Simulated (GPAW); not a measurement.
# The (001) face of hcp Mg (7-atom slab): surface electronic structure

How far below the vacuum do the levels of the (001) face of hcp Mg (7-atom slab) lie, and where along the normal do they sit?

What experiments report for this system:
- Work function, clean Mg(0001) work function: 3.84 eV (clean Mg surface, quoted literature value; literature value quoted for comparison; surface orientation of the measured sample not stated explicitly). Quoted in “O adsorption and incipient oxidation of the Mg(0001) surface”, 2003, arxiv:cond-mat/0307038.
- Relaxation, expansion of first interlayer distance relative to bulk spacing: 1.7 % (clean Mg(0001), quoted literature value; literature value quoted for comparison; temperature not stated). Quoted in “O adsorption and incipient oxidation of the Mg(0001) surface”, 2003, arxiv:cond-mat/0307038.

Calculated with GPAW 26.7.0; DFT, PBEsol, PAW datasets of GPAW, plane waves, scalar-relativistic.

**1. Set-up**

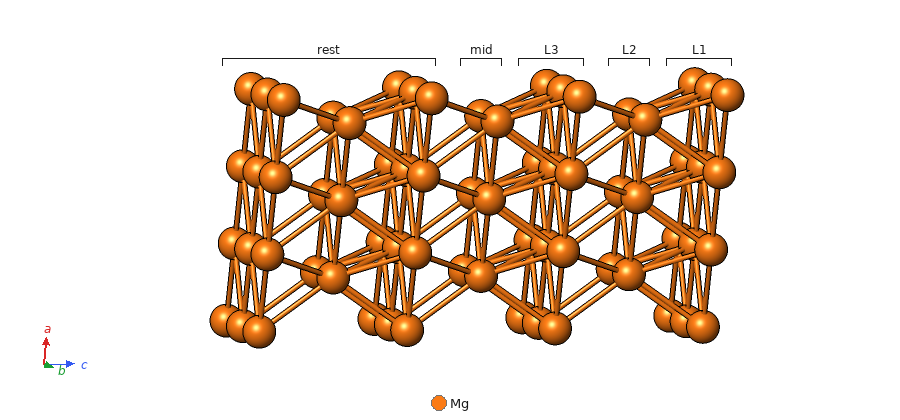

The cell as given, from the side, with the c axis across the page (magnesium orange). 3×2×1 cells are drawn. Some periodic images of atoms are drawn too.

The cell holds 7 atoms: 7 Mg. Its edges and angles: a = 3.209 Å, b = 3.209 Å, c = 29.634 Å, α = 90.0°, β = 90.0°, γ = 60.0°. It derives from Mg. How the cell was made: stoichiometric; both faces alike; layers: 7. Regions: L1, 1 atom (1 Mg); L2, 1 atom (1 Mg); L3, 1 atom (1 Mg); mid, 1 atom (1 Mg); rest, 3 atoms (3 Mg). Vacuum lies along c.

Structure file:

```
Mg
1.0
     3.20900    0.00000    0.00000
     1.60450    2.77908    0.00000
     0.00000    0.00000   29.63425
Mg
7
Cartesian
  0.0000 0.0000 22.6342
  3.2090 1.8527 20.0285
  0.0000 0.0000 17.4228
  3.2090 1.8527 14.8171
  0.0000 0.0000 12.2114
  3.2090 1.8527 9.6057
  0.0000 0.0000 7.0000
```

**2. Relaxation**

The cut or typed positions aren't at rest, and spectra shift with geometry, so the relaxation comes first. 3 atoms are held to stand for the bulk.

Contents of run.py:

```python
import json
import numpy as np
from ase import Atoms
from ase.parallel import paropen
from gpaw import GPAW, PW, FermiDirac, Mixer, MixerDif, setup_paths
from ase.constraints import FixAtoms
from ase.optimize import BFGS

setup_paths.insert(0, '.')
atoms = Atoms(['Mg', 'Mg', 'Mg', 'Mg', 'Mg', 'Mg', 'Mg'],
              cell=[[3.209, 0.0, 0.0], [1.6045, 2.779076, 0.0], [0.0, 0.0, 29.634248]],
              scaled_positions=[[0.0, 0.0, 0.763787], [0.666667, 0.666667, 0.675858], [0.0, 0.0, 0.587929], [0.666667, 0.666667, 0.5], [0.0, 0.0, 0.412071], [0.666667, 0.666667, 0.324142], [0.0, 0.0, 0.236213]],
              pbc=(True, True, True))
params = dict(mode=PW(420),
              xc='PBEsol',
              kpts={'size': (12, 12, 1), 'gamma': True},
              occupations=FermiDirac(0.05),
              nbands=-8,
              maxiter=200,
              txt='gs.txt',
              mixer=Mixer(0.05, 8, 80))
atoms.set_constraint(FixAtoms([2, 3, 4]))
atoms.calc = calc = GPAW(**params)
opt = BFGS(atoms, trajectory='relax.traj', logfile='relax.log')
done = opt.run(fmax=0.03, steps=45)
atoms.get_potential_energy()
ef = calc.get_fermi_level()
nk, ns = len(calc.get_ibz_k_points()), calc.get_number_of_spins()
out = dict(free=atoms.get_potential_energy(force_consistent=True), ef=ef, nel=calc.get_number_of_electrons(), cell=atoms.cell[:], frac=atoms.get_scaled_positions(wrap=False),
           eig=[[calc.get_eigenvalues(k, s) for k in range(nk)] for s in range(ns)], forces=atoms.get_forces(apply_constraint=False), done=bool(done))
out['v'] = calc.get_electrostatic_potential().mean(axis=(0, 1))
with paropen('out.json', 'w') as f:
    json.dump(out, f, default=lambda a: a.tolist())
```

Command:

```console
gpaw-setup -f PBEsol Mg > setup.log
OMP_NUM_THREADS=1 mpirun -n 2 gpaw python run.py > run.log
```

Numbers of over 12 decimals in the logs are rounded to 6 here.

The program printed:

```text
__  _  _
 | _ |_)|_||  |
 |__||  | ||/\| - 26.7.0

units:  Angstrom and eV
cores:  2
OpenMP: True

Versions:

Paths:
        _gpaw.cpython-312-x86_64-linux-gnu.so

Git-hashes:

OMP_NUM_THREADS: 1

Environment variables:
  GPAW_CPUPY:          False
  GPAW_DEBUG:          False
  GPAW_MPI_BACKEND:    cgpaw
  GPAW_MPI_OPTIONS:    None
  GPAW_NO_C_EXTENSION: False
  GPAW_NO_GPU_MPI:     False
  GPAW_TRACE:          False
  GPAW_USE_GPUS:       False

Input parameters:
  mode=PW(ecut=420.0),
  kpts=MonkhorstPack(size=(12, 12, 1), gamma=True),
  maxiter=200,
  mixer=Pulay(name='pulay', nmaxold=8, beta=0.05, weight=80, sigma=0.015, g_ss=None),
  nbands=-8,
  occupations=Occupations(name='fermi-dirac', width=0.05, fixmagmom=False),
  xc=XC(name='PBEsol')

Diagonalizing LCAO Hamiltonian
Converting LCAO to pw mode

       Mg

                 Mg

       Mg

                 Mg

       Mg

                 Mg

       Mg

Atoms  # Å, Bohr magnetons
|   | symbol |        x |        y |         z |    initial magnetic moments |
|---|--------|----------|----------|-----------|-----------------------------|
| 0 |     Mg | 0.000000 | 0.000000 | 22.634253 | ( 0.0000,  0.0000,  0.0000) |
| 1 |     Mg | 3.209002 | 1.852718 | 20.028544 | ( 0.0000,  0.0000,  0.0000) |
| 2 |     Mg | 0.000000 | 0.000000 | 17.422834 | ( 0.0000,  0.0000,  0.0000) |
| 3 |     Mg | 3.209002 | 1.852718 | 14.817124 | ( 0.0000,  0.0000,  0.0000) |
| 4 |     Mg | 0.000000 | 0.000000 | 12.211414 | ( 0.0000,  0.0000,  0.0000) |
| 5 |     Mg | 3.209002 | 1.852718 |  9.605704 | ( 0.0000,  0.0000,  0.0000) |
| 6 |     Mg | 0.000000 | 0.000000 |  6.999995 | ( 0.0000,  0.0000,  0.0000) |

Unit cell  # Å
| periodic |        x |        y |         z |   lengths |    angles |
|----------|----------|----------|-----------|-----------|-----------|
|      yes | 3.209000 | 0.000000 |  0.000000 |  3.209000 | 90.000000 |
|      yes | 1.604500 | 2.779076 |  0.000000 |  3.209000 | 90.000000 |
|      yes | 0.000000 | 0.000000 | 29.634248 | 29.634248 | 60.000004 |

Number of symmetries: 2
Symmetry operations  # r_c * U_cc + t_c -> r_c
|   | kind |            matrix            |
|---|------|------------------------------|
| 0 |  E   |  1, 0, 0,  0, 1, 0,  0, 0, 1 |
| 1 |  σ   |  1, 0, 0,  0, 1, 0,  0, 0,-1 |

BZ-sampling:
  Number of BZ points: 144
  Number of IBZ points: 74

  Monkhorst-Pack size: [12, 12, 1]
  Monkhorst-Pack shift: [0.041667, 0.041667, 0.0]

K-points  # in reciprocal-cell coordinates
|     |                                coordinates |     weight |
|-----|--------------------------------------------|------------|
|   0 | ( -0.00000000,  -0.00000000,   0.00000000) | 0.00694444 |
|   1 | ( -0.00000000,   0.08333333,   0.00000000) | 0.01388889 |
|   2 | ( -0.00000000,   0.16666667,   0.00000000) | 0.01388889 |
|   3 | ( -0.00000000,   0.25000000,   0.00000000) | 0.01388889 |
|   4 | ( -0.00000000,   0.33333333,   0.00000000) | 0.01388889 |
|   5 | ( -0.00000000,   0.41666667,   0.00000000) | 0.01388889 |
|   6 | ( -0.00000000,   0.50000000,   0.00000000) | 0.00694444 |
|   7 | (  0.08333333,  -0.41666667,   0.00000000) | 0.01388889 |
|   8 | (  0.08333333,  -0.33333333,   0.00000000) | 0.01388889 |
|   9 | (  0.08333333,  -0.25000000,   0.00000000) | 0.01388889 |
| ... |                                            |            |
|  73 | (  0.50000000,   0.50000000,   0.00000000) | 0.00694444 |

Plane wave coefficients: 5259
Cutoff: 420.0 eV

Spin-components: 1 (collinear spins)
Bands:           43
Projectors:      35
Spin-degeneracy: 2
Datatype:        complex128

  Storage: CPU
  Wave functions: 267_746_208 bytes (133_873_104 per core)
  Projectors: 130_759_776 bytes (65_379_888 per core)

Parallelization:
  kpt:    2
  domain: 1
  band:   1

Density:
  Valence electrons: 70.0
  Components: 1
  Grid points: [ 16  16 144]
  Charge: 0.0  # |e|

Potential:
  Grid points: [ 16  16 144]

species:
  Mg:
    name:    Magnesium
    Z:       12.0
    valence: 10
    core:    2
    charge:  0.0  # [|e|]
    compensation charges:
      type: gauss
      rc: 0.33  # [Å]
      lmax: 2
    cutoffs:
      filter: 1.86  # [Å]
      core: 0.54  # [Å]
    projectors
    | kind |    occ | energy [eV] | rcut [Å] |
    |------|--------|-------------|----------|
    |   2s |  2.000 |     -79.588 |    1.090 |
    |   3s |  2.000 |      -4.679 |    1.090 |
    |   2p |  6.000 |     -46.550 |    1.085 |
    |   3p |  0.000 |      -1.306 |    1.085 |
    |    d |        |       0.000 |    1.037 |

    Using partial waves for Mg as LCAO basis

Reference energy: -38063.797320  # eV

eigensolver:
  PPCG
  Converge bands: occupied
  niter=2

density mixing:
  Pulay-Mixer
  Linear mixing parameters: 0.05
  Old densities: 8
  Fourier metric: weight=80, sigma=0.015

occupation numbers:
  Fermi-Dirac:
    width: 0.0500  # eV

poisson solver:
  ecut: 3360.0  # eV

xc functional:
  name: PBEsol with 2 nearest neighbor stencil

Initialization done in: 7.968 s

convergence criteria:
- Maximum [total energy] change in last 3 cyles: 0.0005 eV / valence electron
- Maximum integral of absolute [dens]ity change: 0.0001 electrons / valence electron
- Maximum integral of absolute [eigenst]ate change: 4e-08 eV^2 / valence electron
maximum number of iterations: 200

SCF iterations
|iter     |     time |      energy | eigst |  dens |
|---------|----------|-------------|-------|-------|
|iter:   1|          |  -11.996335 | +0.08 |       |
|iter:   2|          |  -11.977449 | -1.53 | -1.52 |
|iter:   3|          |  -11.952670 | -2.49 | -1.56 |
|iter:   4|          |  -11.914274 | -2.55 | -1.58 |
|iter:   5|          |  -11.892080 | -2.49 | -1.67 |
|iter:   6|          |  -11.908413c| -2.40 | -1.91 |
|iter:   7|          |  -11.888424c| -2.97 | -2.22 |
|iter:   8|          |  -11.887417c| -4.03 | -2.62 |
|iter:   9|          |  -11.885409c| -4.00 | -2.72 |
|iter:  10|          |  -11.885376c| -4.65 | -3.36 |
|iter:  11|          |  -11.885305c| -5.14 | -3.45 |
|iter:  12|          |  -11.885305c| -6.13 | -4.16c|
|iter:  13|          |  -11.885310c| -6.67 | -4.20c|
|iter:  14|          |  -11.885309c| -7.07 | -4.51c|
|iter:  15|          |  -11.885309c| -7.59c| -4.99c|

Converged in 15 steps
SCF loop duration: 163.258 s (10.884 s/step)
Energy contributions relative to reference atoms: (reference = -38063.797320)

Energy contributions:
  Kinetic:         -12.658683
  Coulomb:          20.174281
  Zero:             -0.276767
  External:          0.000000
  Xc:              -19.107783
  Entropy:          -0.032716
  Spinorbit:         0.000000
[...]
maximum number of iterations: 200

SCF iterations
|iter     |     time |      energy | eigst |  dens |
|---------|----------|-------------|-------|-------|
|iter:   1|          |  -11.918866c| -3.48 |       |
[...]
|iter:   8|          |  -11.892290c| -6.84 | -4.25c|
|iter:   9|          |  -11.892292c| -7.40 | -4.47c|
|iter:  10|          |  -11.892288c| -7.75c| -4.72c|

Converged in 10 steps
SCF loop duration: 96.920 s (9.692 s/step)
Energy contributions relative to reference atoms: (reference = -38063.797320)

Energy contributions:
  Kinetic:         -11.996009
  Coulomb:          19.701005
  Zero:             -0.277059
  External:          0.000000
  Xc:              -19.304589
  Entropy:          -0.031273
  Spinorbit:         0.000000
  ----------------------------
  Free energy:     -11.907925
  Extrapolated:    -11.892288

dipole moment: (-22.943791, -13.246607, 0.000528)  # |e|*Ang

Fermi level: 0.719
Eigenvalues  # (at kpt = [-0.000, -0.000, 0.000])
| band index |      eig [eV] | occ [0-2] |
|------------|---------------|-----------|
[...]
|        ... |               |           |
[...]
No gap
No difference between direct/indirect transitions

Forces  # eV/Ang
|        x |        y |        z |
|----------|----------|----------|
[...]
Force computation time: 0.967  # s

[...]
Mg

Atoms  # Å, Bohr magnetons
|   | symbol |         x |        y |         z |    initial magnetic moments |
|---|--------|-----------|----------|-----------|-----------------------------|
[...]
| 6 |     Mg | -0.000000 | 0.000000 |  7.053960 | ( 0.0000,  0.0000,  0.0000) |

Unit cell  # Å
| periodic |        x |        y |         z |   lengths |    angles |
|----------|----------|----------|-----------|-----------|-----------|
|      yes | 3.209000 | 0.000000 |  0.000000 |  3.209000 | 90.000000 |
|      yes | 1.604500 | 2.779076 |  0.000000 |  3.209000 | 90.000000 |
|      yes | 0.000000 | 0.000000 | 29.634248 | 29.634248 | 60.000004 |

Initialization done in: 1.646 s

convergence criteria:
- Maximum [total energy] change in last 3 cyles: 0.0005 eV / valence electron
- Maximum integral of absolute [dens]ity change: 0.0001 electrons / valence electron
- Maximum integral of absolute [eigenst]ate change: 4e-08 eV^2 / valence electron
maximum number of iterations: 200

SCF iterations
|iter     |     time |      energy | eigst |  dens |
|---------|----------|-------------|-------|-------|
|iter:   1|          |  -11.920959c| -3.34 |       |
[...]
|iter:   8|          |  -11.892801c| -6.53 | -3.93 |
|iter:   9|          |  -11.892798c| -6.74 | -4.33c|
|iter:  10|          |  -11.892797c| -7.73c| -4.88c|

Converged in 10 steps
SCF loop duration: 94.704 s (9.470 s/step)
Energy contributions relative to reference atoms: (reference = -38063.797320)

Energy contributions:
  Kinetic:         -11.985821
  Coulomb:          19.693362
  Zero:             -0.277044
  External:          0.000000
  Xc:              -19.307607
  Entropy:          -0.031375
  Spinorbit:         0.000000
  ----------------------------
  Free energy:     -11.908484
  Extrapolated:    -11.892797

dipole moment: (-4.456967, -13.246726, 0.000091)  # |e|*Ang

Fermi level: 0.719
Eigenvalues  # (at kpt = [-0.000, -0.000, 0.000])
| band index |      eig [eV] | occ [0-2] |
|------------|---------------|-----------|
[...]
|        ... |               |           |
[...]
No gap
No difference between direct/indirect transitions

Forces  # eV/Ang
|        x |        y |        z |
|----------|----------|----------|
[...]
| -0.00000 | -0.00000 |  0.04689 |  # Mg   6

Force computation time: 0.931  # s

       Mg

                 Mg

       Mg

                 Mg

       Mg

                 Mg

       Mg

Atoms  # Å, Bohr magnetons
|   | symbol |         x |         y |         z |    initial magnetic moments |
|---|--------|-----------|-----------|-----------|-----------------------------|
| 0 |     Mg | -0.000001 | -0.000000 | 22.568254 | ( 0.0000,  0.0000,  0.0000) |
| 1 |     Mg |  3.208991 |  1.852712 | 19.974589 | ( 0.0000,  0.0000,  0.0000) |
| 2 |     Mg |  0.000000 |  0.000000 | 17.422834 | ( 0.0000,  0.0000,  0.0000) |
| 3 |     Mg |  3.209002 |  1.852718 | 14.817124 | ( 0.0000,  0.0000,  0.0000) |
| 4 |     Mg |  0.000000 |  0.000000 | 12.211414 | ( 0.0000,  0.0000,  0.0000) |
| 5 |     Mg |  3.208991 |  1.852712 |  9.659659 | ( 0.0000,  0.0000,  0.0000) |
| 6 |     Mg | -0.000001 | -0.000000 |  7.065994 | ( 0.0000,  0.0000,  0.0000) |

Unit cell  # Å
| periodic |        x |        y |         z |   lengths |    angles |
|----------|----------|----------|-----------|-----------|-----------|
|      yes | 3.209000 | 0.000000 |  0.000000 |  3.209000 | 90.000000 |
|      yes | 1.604500 | 2.779076 |  0.000000 |  3.209000 | 90.000000 |
|      yes | 0.000000 | 0.000000 | 29.634248 | 29.634248 | 60.000004 |

Initialization done in: 1.519 s

convergence criteria:
- Maximum [total energy] change in last 3 cyles: 0.0005 eV / valence electron
- Maximum integral of absolute [dens]ity change: 0.0001 electrons / valence electron
- Maximum integral of absolute [eigenst]ate change: 4e-08 eV^2 / valence electron
maximum number of iterations: 200

SCF iterations
|iter     |     time |      energy | eigst |  dens |
|---------|----------|-------------|-------|-------|
|iter:   1|          |  -11.908478c| -2.57 |       |
|iter:   2|          |  -11.900539c| -3.60 | -2.38 |
|iter:   3|          |  -11.896309c| -3.61 | -2.61 |
|iter:   4|          |  -11.895242c| -4.24 | -2.82 |
|iter:   5|          |  -11.894175c| -4.02 | -2.97 |
|iter:   6|          |  -11.893999c| -4.80 | -3.45 |
|iter:   7|          |  -11.893800c| -4.95 | -3.44 |
|iter:   8|          |  -11.893772c| -5.62 | -3.82 |
|iter:   9|          |  -11.893783c| -6.32 | -4.07c|
|iter:  10|          |  -11.893789c| -7.00 | -4.59c|
|iter:  11|          |  -11.893786c| -7.64c| -4.80c|

Converged in 11 steps
SCF loop duration: 100.518 s (9.138 s/step)
Energy contributions relative to reference atoms: (reference = -38063.797320)

Energy contributions:
  Kinetic:         -11.846192
  Coulomb:          19.594777
  Zero:             -0.277093
  External:          0.000000
  Xc:              -19.349582
  Entropy:          -0.031393
  Spinorbit:         0.000000
  ----------------------------
  Free energy:     -11.909482
  Extrapolated:    -11.893786

dipole moment: (4.785171, 2.762720, -0.000500)  # |e|*Ang

Fermi level: 0.716
Eigenvalues  # (at kpt = [-0.000, -0.000, 0.000])
| band index |      eig [eV] | occ [0-2] |
|------------|---------------|-----------|
[...]
|        ... |               |           |
[...]
|         35 |        -0.480 |     2.000 |
|         36 |         1.048 |     0.003 |
|         37 |         2.406 |     0.000 |
|         38 |         3.502 |     0.000 |
|         39 |         4.449 |     0.000 |
|         40 |         4.589 |     0.000 |
|         41 |         6.178 |     0.000 |
|         42 |         6.219 |     0.000 |

No gap
No difference between direct/indirect transitions

Forces  # eV/Ang
|        x |        y |        z |
|----------|----------|----------|
| -0.00000 | -0.00000 | -0.02569 |  # Mg   0
| -0.00000 | -0.00000 |  0.00013 |  # Mg   1
| -0.00000 | -0.00000 | -0.07581 |  # Mg   2
| -0.00001 | -0.00000 |  0.00000 |  # Mg   3
| -0.00000 | -0.00000 |  0.07581 |  # Mg   4
| -0.00000 | -0.00000 | -0.00013 |  # Mg   5
| -0.00000 | -0.00000 |  0.02569 |  # Mg   6

Force computation time: 0.889  # s

timing:  # [seconds]
  Total:  853.603  # ━━━━━━━━━━━━━━━━━━━━━━━━━━━━━━━━━━━━━━━━━━━━━━━━━━━━━━━━
  Init:     7.525  # ╸
  SCF:    826.155  # ━━━━━━━━━━━━━━━━━━━━━━━━━━━━━━━━━━━━━━━━━━━━━━━━━━━━━━
  Forces:   7.847  # ╸
  Move:    11.195  # ╸

Max RSS: 400.781  # MiB
```

The job ended after 14 min (2 MPI ranks of Intel Xeon at 2.80GHz (Skylake/Cascade Lake), shared host; 28 min of CPU time).

The steps of the relaxation:

| step | energy less that of the first step (eV) | largest force (eV/Å) |
| --- | --- | --- |
| 1 | 0.0000 | 0.0578 |
| 2 | -0.0002 | 0.0550 |
| 3 | -0.0036 | 0.0486 |
| 4 | -0.0068 | 0.0575 |
| 5 | -0.0070 | 0.0563 |
| 6 | -0.0075 | 0.0469 |
| 7 | -0.0085 | 0.0257 |

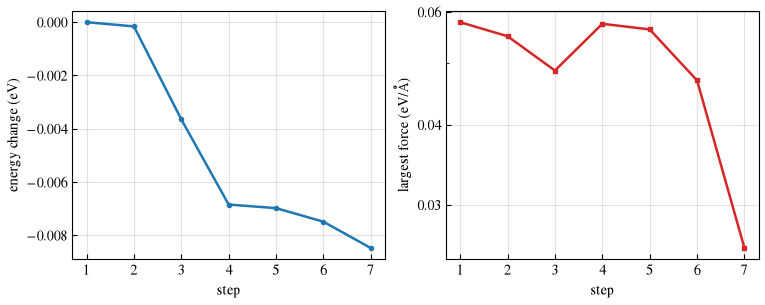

Energy and largest force along the relaxation.

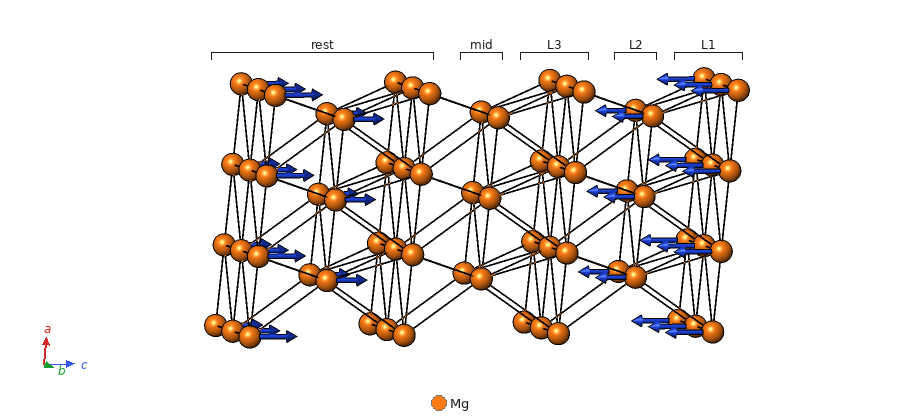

Displacements in the relaxation, exaggerated; the longest in the cell stands for 0.07 Å. 3×2×1 cells are drawn. Some periodic images of atoms are drawn too.

The atoms that moved most (Å):

| atom | dx | dy | dz | length |
| --- | --- | --- | --- | --- |
| Mg1 | 0.000 | 0.000 | -0.066 | 0.066 |
| Mg7 | 0.000 | 0.000 | 0.066 | 0.066 |
| Mg2 | 0.000 | 0.000 | -0.054 | 0.054 |
| Mg6 | 0.000 | 0.000 | 0.054 | 0.054 |

The relaxed structure:

```xyz
7
Lattice="3.2090 0.0000 0.0000 1.6045 2.7791 0.0000 0.0000 0.0000 29.6342" Properties=species:S:1:pos:R:3
Mg    0.0000    0.0000   22.5683
Mg    3.2090    1.8527   19.9746
Mg    0.0000    0.0000   17.4228
Mg    3.2090    1.8527   14.8171
Mg    0.0000    0.0000   12.2114
Mg    3.2090    1.8527    9.6597
Mg    0.0000    0.0000    7.0660
```

Numbers from this step:

```
free energy               : -11.91 eV
Fermi energy              : 0.7161 eV
work function, upper face : 3.739 eV
work function, lower face : 3.739 eV
```

The relaxation ends 1.2 meV an atom lower, with a reported largest force of 0.026 eV/Å.

(Continued in part 2 of 2.)

[Logs are printed without paths, hosts, clocks, repeated set-up lines and the standing remarks that a program may print on its own settings, such as how far it seeks lower states.]

[Hosts, paths, dates, database ids (printed as entryN), source tags and the programs' standing remarks are cut or masked in the printed files.]

[Maps of the electrostatic potential energy from the unnamed code leave out the sawtooth potential of an applied field or a dipole correction, so their vacuum need not be flat; work functions include it.]
